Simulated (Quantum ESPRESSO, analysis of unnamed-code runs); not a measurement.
# Vibrations at H_i in CaC2 (C2/m) from displaced atoms (Quantum ESPRESSO)

Aim: the highest vibrational modes at H_i in CaC2 (C2/m), charge +1, from forces under small displacements. Model: a cell of 24 host atoms with 1 H put in.

Calculated with Quantum ESPRESSO 7.5; Quantum ESPRESSO plane-wave DFT, PBEsol, GBRV 1.5 PBEsol potentials; relaxation and finite-displacement force constants of a defect supercell.

## 1. Starting point

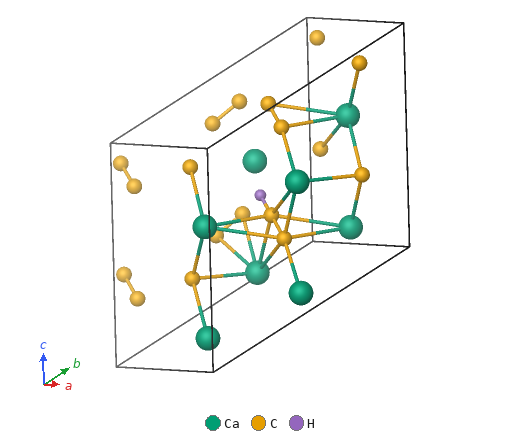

The cell as given, from a free direction (calcium teal, carbon orange, hydrogen purple). Bonds to atoms that aren't drawn are left out. Some periodic images of atoms are drawn too.

The cell holds 25 atoms: 8 Ca, 16 C and 1 H. Its edges and angles: a = 8.256 Å, b = 8.591 Å, c = 8.014 Å, α = 59.5°, β = 90.7°, γ = 56.8°. It derives from CaC2. Nearest the centre at fractional (0.103, 0.736, 0.397): H25 at 0.02 Å, C21 at 1.07 Å, Ca4 at 1.48 Å, C17 at 2.35 Å, C10 at 2.70 Å, C11 at 2.72 Å, Ca3 at 2.93 Å, Ca2 at 2.95 Å. The cell carries charge +1.

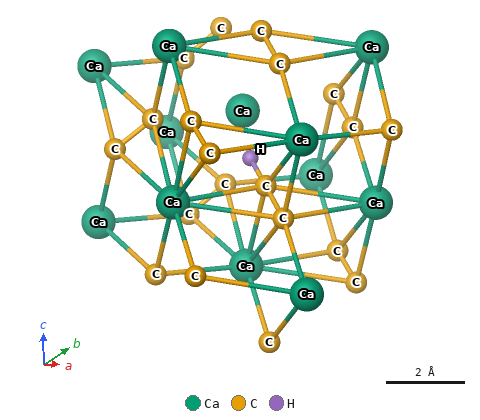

The atoms within 5 Å of the centre.

The host's cell was relaxed beforehand at this level; the supercell's shortest repeat is 7.6 Å, and it is sampled at the zone centre.

## 2. Relaxation

Harmonic modes want a structure without forces; the start is slightly displaced and has no symmetry.

pw.in

```
&CONTROL
  calculation = 'relax'
  prefix = 'pwscf'
  outdir = './tmp'
  pseudo_dir = './pseudo'
  tprnfor = .true.
  disk_io = 'low'
  nstep = 90
  forc_conv_thr = 0.00047
  etot_conv_thr = 0.0001
/
&SYSTEM
  ibrav = 0
  nat = 25
  ntyp = 3
  ecutwfc = 45
  ecutrho = 360
  nbnd = 80
  occupations = 'smearing'
  smearing = 'fd'
  degauss = 0.00073499
  tot_charge = 1
  nosym = .true.
/
&ELECTRONS
  conv_thr = 3d-08
  electron_maxstep = 100
  mixing_beta = 0.5
/
&IONS
  ion_dynamics = 'bfgs'
/
ATOMIC_SPECIES
Ca    40.0780 ca_pbesol_v1.uspp.F.UPF
C     12.0110 c_pbesol_v1.2.uspp.F.UPF
H      1.0080 h_pbesol_v1.4.uspp.F.UPF
CELL_PARAMETERS angstrom
  -2.1329815487    3.7751227281    7.0262780358
   4.9366657024    0.0000000000    7.0309342278
   7.0696472511    3.7751227281    0.0046561920
ATOMIC_POSITIONS crystal
Ca     0.4773955280    0.2754155219    0.0237915018
Ca     0.4763105683    0.2749702731    0.5218828515
Ca     0.9792395678    0.7731059500    0.0260856176
Ca     0.9789052860    0.7752535076    0.5230410430
Ca     0.0210101541    0.2255310862    0.4752927421
Ca     0.0192428552    0.2263832490    0.9754160686
Ca     0.5210758657    0.7215996020    0.4738003098
Ca     0.5209260335    0.7262571122    0.9740379191
C      0.2400956686    0.3200398718    0.2591615836
C      0.2430687879    0.3226813913    0.7567384994
C      0.7424546251    0.8209665324    0.2556470792
C      0.7448733108    0.8189117845    0.7593420434
C      0.2588476602    0.1743991659    0.2446663575
C      0.2578765913    0.1767521292    0.7425623248
C      0.7599551664    0.6774392770    0.2403473677
C      0.7609294016    0.6738199511    0.7424852531
C      0.3094437925    0.7513086224    0.1985046241
C      0.3060713827    0.7542857325    0.6942246987
C      0.8057282263    0.2532545971    0.1969852362
C      0.8058668873    0.2518145640    0.6998489107
C      0.1947380918    0.7464087327    0.3034210108
C      0.1957422448    0.7447161266    0.8019559694
C      0.6961142665    0.2419349772    0.3084361366
C      0.6964231100    0.2402008203    0.8061472836
H      0.1046040668    0.7375175774    0.3950093752
K_POINTS gamma
```

On the command line:

```console
> OMP_NUM_THREADS=1 mpirun -n 4 pw.x -in pw.in > pw.out
```

Log:

```text
[shortened: banners, details of potentials and solvers, and blank lines are left out]
     gamma-point specific algorithms are used
     bravais-lattice index     =            0
     lattice parameter (alat)  =      15.6025  a.u.
     unit-cell volume          =    2531.4396 (a.u.)^3
     number of atoms/cell      =           25
     number of atomic types    =            3
     number of electrons       =       144.00
     number of Kohn-Sham states=           80
     kinetic-energy cutoff     =      45.0000  Ry
     charge density cutoff     =     360.0000  Ry
     scf convergence threshold =      3.0E-08
     mixing beta               =       0.5000
     number of iterations used =            8  plain     mixing
     energy convergence thresh.=      1.0E-04
     force convergence thresh. =      4.7E-04
     Exchange-correlation= SLA  PW   PSX  PSC
                           (   1   4  10   8   0   0   0)
     nstep                     =           90
     crystal axes: (cart. coord. in units of alat)
               a(1) = (  -0.258340   0.457231   0.851000 )
               a(2) = (   0.597913   0.000000   0.851564 )
               a(3) = (   0.856253   0.457231   0.000564 )
     PseudoPot. # 1 for Ca read from file:
     ca_pbesol_v1.uspp.F.UPF
     Pseudo is Ultrasoft + core correction, Zval = 10.0
[...]
PseudoPot. # 2 for C  read from file:
     c_pbesol_v1.2.uspp.F.UPF
     Pseudo is Ultrasoft + core correction, Zval =  4.0
     PseudoPot. # 3 for H  read from file:
     h_pbesol_v1.4.uspp.F.UPF
     Pseudo is Ultrasoft, Zval =  1.0
     atomic species   valence    mass     pseudopotential
     Ca               10.00    40.07800     Ca( 1.00)
     C                 4.00    12.01100     C ( 1.00)
     H                 1.00     1.00800     H ( 1.00)
     No symmetry found
     site n.     atom                  positions (alat units)
         1        Ca     tau(   1) = (   0.0617158   0.2291580   0.6408108  )
         2        Ca     tau(   2) = (   0.4882219   0.4564045   0.6397893  )
         3        Ca     tau(   3) = (   0.2316093   0.4596654   1.4916965  )
         4        Ca     tau(   4) = (   0.6584991   0.6867357   1.4935211  )
[...]
number of k points=     1  Fermi-Dirac smearing, width (Ry)=  0.0007
                       cart. coord. in units 2pi/alat
        k(    1) = (   0.0000000   0.0000000   0.0000000), wk =   2.0000000
     Dense  grid:   145980 G-vectors     FFT dimensions: (  96, 100,  96)
     Smooth grid:    51632 G-vectors     FFT dimensions: (  72,  72,  72)
     starting charge     144.9579, renormalised to     144.0000
     Self-consistent Calculation
     iteration #  1     ecut=    45.00 Ry     beta= 0.50
     total energy              =    -782.80690953 Ry
     estimated scf accuracy    <       4.01761067 Ry
     iteration #  2     ecut=    45.00 Ry     beta= 0.50
     total energy              =    -783.56519810 Ry
     estimated scf accuracy    <       0.14631270 Ry
     iteration #  3     ecut=    45.00 Ry     beta= 0.50
     total energy              =    -783.57713657 Ry
     estimated scf accuracy    <       0.03461936 Ry
[...]
estimated scf accuracy    <       0.00000174 Ry
[... 384 further cycles ...]
     iteration #  6     ecut=    45.00 Ry     beta= 0.50
     total energy              =    -783.75662379 Ry
     estimated scf accuracy    <          2.6E-09 Ry
     iteration #  7     ecut=    45.00 Ry     beta= 0.50
     total energy              =    -783.75662379 Ry
     estimated scf accuracy    <          7.0E-10 Ry
     iteration #  8     ecut=    45.00 Ry     beta= 0.50
     End of self-consistent calculation
          k = 0.0000 0.0000 0.0000 (  6446 PWs)   bands (ev):
   -33.6088 -33.5168 -33.4900 -33.4405 -33.4243 -33.3790 -33.3690 -33.3679
   -14.9094 -14.7837 -14.7651 -14.7300 -14.6961 -14.6729 -14.6723 -14.6563
   -14.6287 -14.6167 -14.5842 -14.5765 -14.5733 -14.5524 -14.5476 -14.5320
   -14.5235 -14.5024 -14.4817 -14.4804 -14.4702 -14.4454 -14.4192 -14.4170
[...]
the Fermi energy is     6.5670 ev
!    total energy              =    -783.75662379 Ry
     estimated scf accuracy    <          1.1E-10 Ry
     smearing contrib. (-TS)   =      -0.00000000 Ry
     internal energy E=F+TS    =    -783.75662379 Ry
     The total energy is F=E-TS. E is the sum of the following terms:
     one-electron contribution =    -242.94555498 Ry
     hartree contribution      =     168.26940962 Ry
     xc contribution           =    -150.43781220 Ry
     ewald contribution        =    -558.64266622 Ry
     convergence has been achieved in   8 iterations
     Forces acting on atoms (cartesian axes, Ry/au):
     atom    1 type  1   force =     0.00029572    0.00003581    0.00006517
     atom    2 type  1   force =    -0.00007188   -0.00015306   -0.00008447
     atom    3 type  1   force =    -0.00011552    0.00009166   -0.00014847
     atom    4 type  1   force =    -0.00009250   -0.00000551   -0.00012743
[...]
Total force =     0.002178     Total SCF correction =     0.000025
     Energy error            =      5.1E-06 Ry
     Gradient error          =      6.8E-04 Ry/Bohr
     number of scf cycles    =  44
     number of bfgs steps    =  42
     energy             old  =    -783.7566186866 Ry
     energy             new  =    -783.7566237900 Ry
     CASE: energy            _new < energy            _old
     new trust radius        =       0.0034288430 bohr
     new conv_thr            =       0.0000000003 Ry
ATOMIC_POSITIONS (crystal)
Ca               0.4797524098        0.2761295448        0.0220205178
Ca               0.4872225947        0.2593789503        0.5358683024
Ca               0.9635824104        0.7818315233        0.0111117460
Ca               0.9553598249        0.8025691304        0.5467519647
[...]
Self-consistent Calculation
     iteration #  1     ecut=    45.00 Ry     beta= 0.50
     total energy              =    -783.75662590 Ry
     estimated scf accuracy    <       0.00000717 Ry
     iteration #  2     ecut=    45.00 Ry     beta= 0.50
     total energy              =    -783.75662679 Ry
     estimated scf accuracy    <       0.00000159 Ry
     iteration #  3     ecut=    45.00 Ry     beta= 0.50
     total energy              =    -783.75662708 Ry
     estimated scf accuracy    <       0.00000046 Ry
[...]
estimated scf accuracy    <       0.00000006 Ry
     iteration #  5     ecut=    45.00 Ry     beta= 0.50
     total energy              =    -783.75662716 Ry
     estimated scf accuracy    <       0.00000002 Ry
     iteration #  6     ecut=    45.00 Ry     beta= 0.50
     total energy              =    -783.75662716 Ry
     estimated scf accuracy    <          1.3E-09 Ry
     iteration #  7     ecut=    45.00 Ry     beta= 0.50
     End of self-consistent calculation
          k = 0.0000 0.0000 0.0000 (  6446 PWs)   bands (ev):
   -33.6091 -33.5162 -33.4900 -33.4402 -33.4238 -33.3787 -33.3688 -33.3674
   -14.9096 -14.7839 -14.7651 -14.7298 -14.6958 -14.6727 -14.6719 -14.6560
   -14.6285 -14.6163 -14.5839 -14.5763 -14.5733 -14.5521 -14.5472 -14.5317
   -14.5233 -14.5022 -14.4814 -14.4800 -14.4699 -14.4451 -14.4190 -14.4165
[...]
the Fermi energy is     6.5666 ev
!    total energy              =    -783.75662716 Ry
     estimated scf accuracy    <          2.1E-10 Ry
     smearing contrib. (-TS)   =      -0.00000000 Ry
     internal energy E=F+TS    =    -783.75662716 Ry
     The total energy is F=E-TS. E is the sum of the following terms:
     one-electron contribution =    -242.94976426 Ry
     hartree contribution      =     168.27216139 Ry
     xc contribution           =    -150.43786338 Ry
     ewald contribution        =    -558.64116090 Ry
     convergence has been achieved in   7 iterations
     Forces acting on atoms (cartesian axes, Ry/au):
     atom    1 type  1   force =     0.00026075    0.00004295    0.00001847
     atom    2 type  1   force =    -0.00003677   -0.00021736   -0.00007295
     atom    3 type  1   force =    -0.00007617    0.00018671   -0.00009900
     atom    4 type  1   force =     0.00009228   -0.00000851    0.00005839
[...]
Total force =     0.001322     Total SCF correction =     0.000033
     Energy error            =      3.4E-06 Ry
     Gradient error          =      4.3E-04 Ry/Bohr
     bfgs converged in  45 scf cycles and  43 bfgs steps
     (criteria: energy <  1.0E-04 Ry, force <  4.7E-04 Ry/Bohr)
     End of BFGS Geometry Optimization
     Final energy             =    -783.7566271585 Ry
Begin final coordinates
ATOMIC_POSITIONS (crystal)
Ca               0.4797524098        0.2761295448        0.0220205178
Ca               0.4872225947        0.2593789503        0.5358683024
Ca               0.9635824104        0.7818315233        0.0111117460
Ca               0.9553598249        0.8025691304        0.5467519647
[...]
End final coordinates
   JOB DONE.
```

It took 5.8 min on 4 MPI ranks of Arm Neoverse V1, shared host; peak memory 0.84 GiB; 23 min of CPU time.

The steps of the relaxation (22 of 45):

| step | energy less that of the first step (eV) |
| --- | --- |
| 0 | 0.0000 |
| 2 | -0.7861 |
| 4 | -1.5546 |
| 6 | -1.9336 |
| 8 | -2.0364 |
| 10 | -2.1312 |
| 13 | -2.1827 |
| 15 | -2.2152 |
| 17 | -2.2641 |
| 19 | -2.2877 |
| 21 | -2.3192 |
| 23 | -2.3342 |
| 25 | -2.3443 |
| 27 | -2.3517 |
| 29 | -2.3563 |
| 31 | -2.3600 |
| 34 | -2.3637 |
| 36 | -2.3647 |
| 38 | -2.3655 |
| 40 | -2.3657 |
| 42 | -2.3658 |
| 44 | -2.3659 |

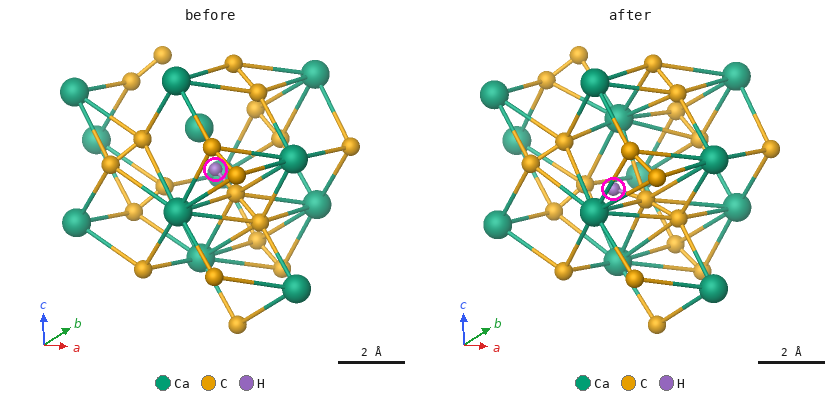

Before and after: the atoms that start within 5 Å of the centre. H25, which moves most, is ringed if it is among them.

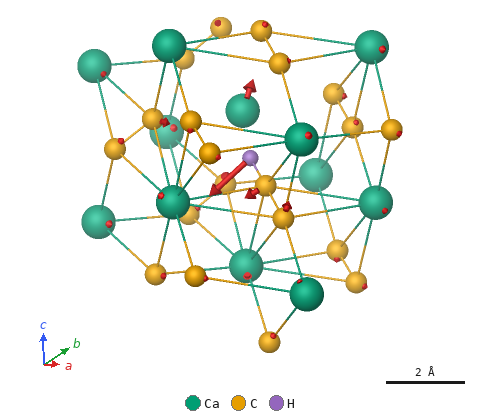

Displacements in the relaxation near the centre, exaggerated; the longest in the cell stands for 0.83 Å.

The atoms that moved most (Å):

| atom | dx | dy | dz | length |
| --- | --- | --- | --- | --- |
| H25 | -0.586 | -0.050 | -0.586 | 0.830 |
| Ca4 | 0.353 | 0.001 | 0.027 | 0.354 |
| C21 | -0.148 | -0.004 | -0.235 | 0.278 |
| C11 | 0.038 | 0.173 | 0.110 | 0.209 |
| C17 | 0.186 | -0.017 | -0.001 | 0.187 |
| C10 | 0.022 | -0.147 | 0.096 | 0.177 |
| Ca3 | -0.029 | -0.116 | -0.049 | 0.129 |
| C16 | 0.087 | -0.002 | -0.088 | 0.124 |

The relaxed structure:

```xyz
25
Lattice="-2.1330 3.7751 7.0263 4.9367 0.0000 7.0309 7.0696 3.7751 0.0047" Properties=species:S:1:pos:R:3 pbc="T T T"
Ca    0.4955    1.8943    5.3124
Ca    4.0296    3.8623    5.2495
Ca    1.8829    3.6796   12.2675
Ca    5.7896    5.6707   12.3580
Ca    4.4015    1.8935    1.8422
Ca    7.9296    3.7498    1.7947
Ca    5.7998    3.8149    8.8284
Ca    9.4031    5.6706    8.7414
C     2.8835    1.8881    4.0200
C     6.4463    3.6272    4.0760
C     4.3143    3.9414   11.1001
C     7.8752    5.6550   10.9353
C     2.0095    1.8919    3.1141
C     5.6362    3.8123    3.1304
C     3.4954    3.7522   10.1629
C     7.0397    5.6737   10.0000
C     4.6386    1.9010    7.4561
C     8.0095    3.7482    7.4934
C     0.9386    3.8190    7.4837
C     4.4485    5.6627    7.5054
C     5.2663    1.8766    6.3827
C     8.9581    3.8115    6.6682
C     1.8906    3.7470    6.6629
C     5.3243    5.6704    6.6007
H     5.6240    1.8362    5.3366
```

From the first step to the last the energy fell by 2.366 eV, and the largest move was 0.83 Å (H25).

## 3. Displaced atoms

Forces at +u and −u give one row of force constants by a central difference; the threshold is tighter, since small differences of forces are read.

6 atoms, the light atom and those nearest to it (Ca4, C10, C11, C17, C21 and H25) are moved by ±0.015 Å along x, y and z, one at a time: 36 runs. The first:

pw.in

```
&CONTROL
  calculation = 'scf'
  prefix = 'pwscf'
  outdir = './tmp'
  pseudo_dir = './pseudo'
  tprnfor = .true.
  disk_io = 'low'
/
&SYSTEM
  ibrav = 0
  nat = 25
  ntyp = 3
  ecutwfc = 45
  ecutrho = 360
  nbnd = 80
  occupations = 'smearing'
  smearing = 'fd'
  degauss = 0.00073499
  tot_charge = 1
  nosym = .true.
/
&ELECTRONS
  conv_thr = 5d-10
  electron_maxstep = 100
  mixing_beta = 0.5
  startingpot = 'file'
  startingwfc = 'file'
/
ATOMIC_SPECIES
Ca    40.0780 ca_pbesol_v1.uspp.F.UPF
C     12.0110 c_pbesol_v1.2.uspp.F.UPF
H      1.0080 h_pbesol_v1.4.uspp.F.UPF
CELL_PARAMETERS angstrom
  -2.1329815487    3.7751227281    7.0262780358
   4.9366657024    0.0000000000    7.0309342278
   7.0696472511    3.7751227281    0.0046561920
ATOMIC_POSITIONS crystal
Ca     0.4797524098    0.2761295448    0.0220205178
Ca     0.4872225947    0.2593789503    0.5358683024
[... 1 atom line left out ...]
Ca     0.9542984608    0.8036290888    0.5478133288
[... 5 atom lines left out ...]
C      0.2267782054    0.3526125545    0.7340261431
C      0.7682154424    0.8108636913    0.2758216033
[... 5 atom lines left out ...]
C      0.2939892992    0.7665409947    0.2095643004
[... 3 atom lines left out ...]
C      0.1930149231    0.7147084183    0.3040840090
[... 3 atom lines left out ...]
H      0.1103845668    0.6484507350    0.3760113981
K_POINTS gamma
```

Log:

```text
[shortened: banners, details of potentials and solvers, and blank lines are left out]
[banner, memory and clock lines left out]
     gamma-point specific algorithms are used
     bravais-lattice index     =            0
     lattice parameter (alat)  =      15.6025  a.u.
     unit-cell volume          =    2531.4396 (a.u.)^3
     number of atoms/cell      =           25
     number of atomic types    =            3
     number of electrons       =       144.00
     number of Kohn-Sham states=           80
     kinetic-energy cutoff     =      45.0000  Ry
     charge density cutoff     =     360.0000  Ry
     scf convergence threshold =      5.0E-10
     mixing beta               =       0.5000
     number of iterations used =            8  plain     mixing
     Exchange-correlation= SLA  PW   PSX  PSC
                           (   1   4  10   8   0   0   0)
     crystal axes: (cart. coord. in units of alat)
               a(1) = (  -0.258340   0.457231   0.851000 )
[...]
The initial density is read from file :
     ./tmp/pwscf.save/charge-density
     Self-consistent Calculation
     iteration #  1     ecut=    45.00 Ry     beta= 0.50
     total energy              =    -783.74201931 Ry
     estimated scf accuracy    <       0.05171749 Ry
     iteration #  2     ecut=    45.00 Ry     beta= 0.50
[...]
total energy              =    -783.75656732 Ry
     estimated scf accuracy    <          5.9E-09 Ry
     iteration # 12     ecut=    45.00 Ry     beta= 0.50
[...]
k = 0.0000 0.0000 0.0000 (  6446 PWs)   bands (ev):
   -33.6046 -33.5168 -33.4894 -33.4420 -33.4255 -33.3788 -33.3691 -33.3676
[...]
the Fermi energy is     6.5653 ev
!    total energy              =    -783.75656733 Ry
     estimated scf accuracy    <          2.0E-10 Ry
[...]
convergence has been achieved in  12 iterations
     Forces acting on atoms (cartesian axes, Ry/au):
     atom    1 type  1   force =     0.00007017    0.00004420   -0.00010326
[...]
Total force =     0.004944     Total SCF correction =     0.000037
```

Run time: 11 s. Hardware: 4 MPI ranks; peak memory 0.78 GiB; 42 s of CPU time.

Force on H25 when it is itself moved (eV/Å):

| move | Fx | Fy | Fz |
| --- | --- | --- | --- |
| −x | 0.0963 | -0.0102 | -0.1347 |
| +x | -0.1078 | -0.0086 | 0.1268 |
| −y | -0.0042 | 0.0021 | 0.0108 |
| +y | -0.0027 | -0.0202 | -0.0134 |
| −z | -0.1262 | 0.0018 | 0.3685 |
| +z | 0.1359 | -0.0224 | -0.4109 |

The 36 runs took 5.8 min together.

## 4. The modes

The force constants among the moved atoms are symmetrised, corrected on the diagonal by the sum over all atoms, weighted by the masses and diagonalised.

Frequencies (cm⁻¹): 137, 159, 182, 192, 203, 239, 240, 250, 268, 271, 297, 308, 575, 989, 1353, 1357, 1876, 2995.

The highest, neighbours within 1.3 cm⁻¹ together:

| mode (cm⁻¹) | modes | mostly on | share |
| --- | --- | --- | --- |
| 2995 | 1 | H25 | 0.83 |
| 1876 | 1 | 2 C atoms | 0.87 |
| 1357 | 1 | 2 C atoms | 1.00 |
| 1353 | 1 | 2 C atoms | 1.00 |
| 989 | 1 | H25 | 0.94 |
| 575 | 1 | H25 | 0.52 |
| 308 | 1 | 2 C atoms | 0.86 |
| 297 | 1 | 4 C atoms | 0.94 |

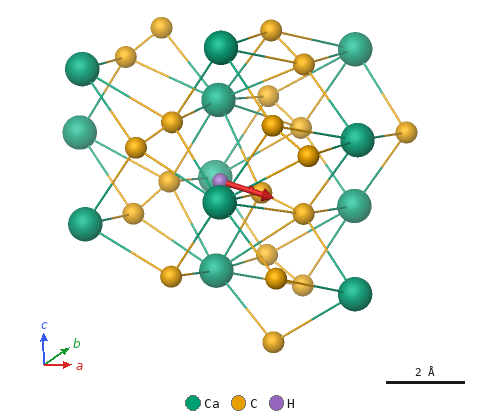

Displacements in the mode at 2995 cm⁻¹; arrows are exaggerated.

With one mass changed (modes that lie mostly on that atom and can be followed):

| atom | new mass (u) | mode (cm⁻¹) | with the new mass (cm⁻¹) | old over new |
| --- | --- | --- | --- | --- |
| H25 | 2.014 | 2995 | 2364 | 1.267 |
| H25 | 2.014 | 989 | 721 | 1.372 |

## 5. What came out

```
atoms displaced      : 6
highest modes        : 2995, 1876, 1357, 1353 cm⁻¹
highest mode lies on : H25, share 0.83
```

The highest mode lies at 2995 cm⁻¹, with a share of 0.83 on H25. In the relaxed cell the nearest neighbours of H25 are C21 at 1.11 Å, C11 at 2.25 Å and Ca4 at 2.30 Å. A mass of 2.01 u on H25 moves the 2995 cm⁻¹ mode to 2364 cm⁻¹, a ratio of 1.267 against 1.414 for the atom alone on a fixed wall. The host's spectrum isn't part of this session; modes inside it are discrete here only because the other atoms are held. The runs told in this session's steps took 12 min of wall time together, on 4 MPI ranks. Limits: harmonic modes at zero temperature, one cell at the zone centre, and PBEsol's own bond lengths, which move frequencies by a few per cent; hydrogen in a bridge or a short hydrogen bond is strongly anharmonic, and modes on the outer displaced atoms depend on the cut.

[Logs are printed without paths, hosts, clocks, repeated set-up lines and the standing remarks that a program may print on its own settings, such as how far it seeks lower states.]

[Hosts, paths, dates, database ids (printed as entryN), source tags and the programs' standing remarks are cut or masked in the printed files.]
